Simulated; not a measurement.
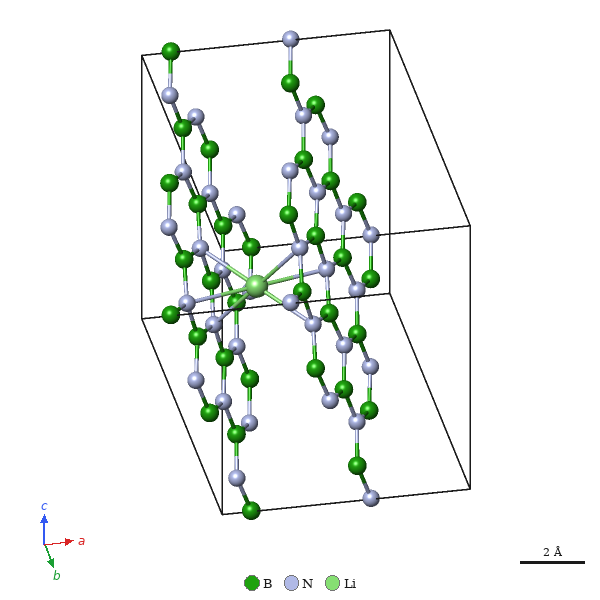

The figure gives a ball-and-stick picture of the atoms, viewed from a general direction. The parallelepiped is the supercell. The host is BN, in a cell of 48 sites, and the cell carries a charge of +1.

What kind of defect was put in?

Answer. An interstitial lithium atom. It is bonded to six N at about 2.4 Å.

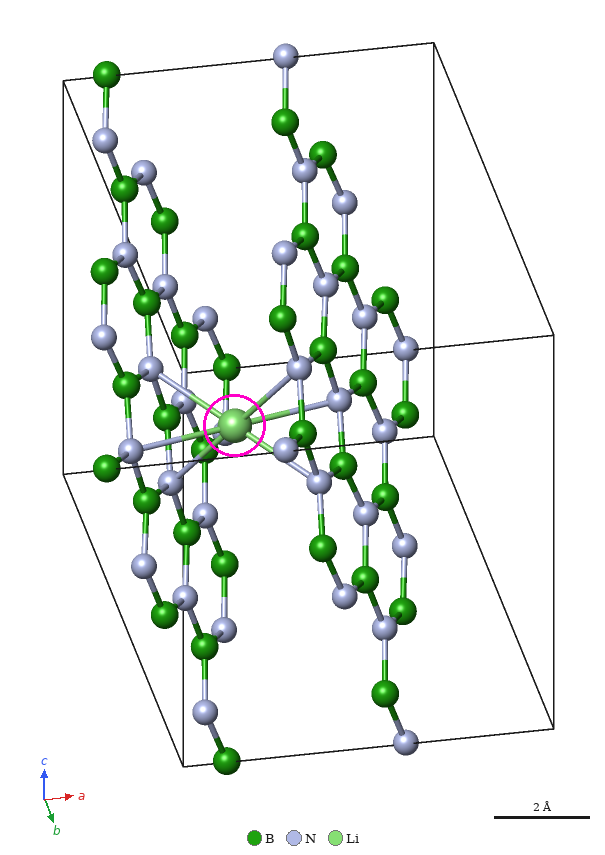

The same cell with a ring at the defect's site.

The atoms were relaxed in the host's cell with DFT PBE, scalar-relativistic, plane waves, PAW.

Cost: the PBE relaxation behind this (49 atoms in its input) took 9.6 s of wall time on 4 threads of Intel Xeon 6975P-C (Granite Rapids), with a peak memory of 0.71 GiB. The machine was shared, and the program was a development build.
